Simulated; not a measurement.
# Relaxation around Pt on the Al site in AlN

Pt on the Al site in AlN, a crystal with space group P6₃mc: charge state −1, in a supercell of 72 atoms whose total spin moment was set to 2 μB. The atoms were relaxed with r²SCAN.

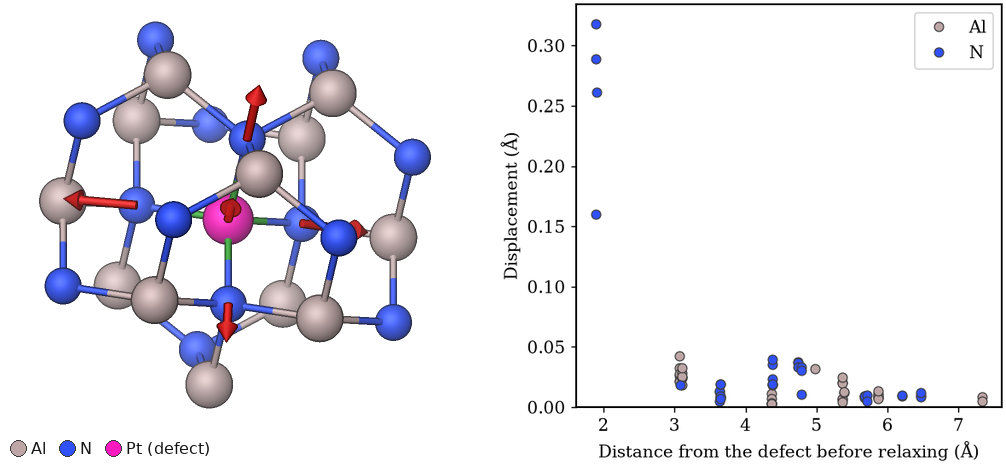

Left: the surroundings of the defect before relaxing, with arrows 5 times as long as the displacements. Right: how far each other atom moves.

The nearest neighbours of the Pt atom are four N. Their distance from it grows from 1.89 to 2.15 Å on average. Pt itself leaves the site's centre by 0.14 Å. The largest displacement of another atom is 0.32 Å; beyond 4.7 Å, half the shortest distance between a defect and its periodic image, no atom moves by more than 0.04 Å.

Measured cost: 4.5 min on 4 threads of Arm Neoverse V1, shared host (relaxation of atoms, r2SCAN, spin-polarised, Al35PtN36, 72 atoms, charge -1, k-mesh 1×1×1, cutoff 500 eV).
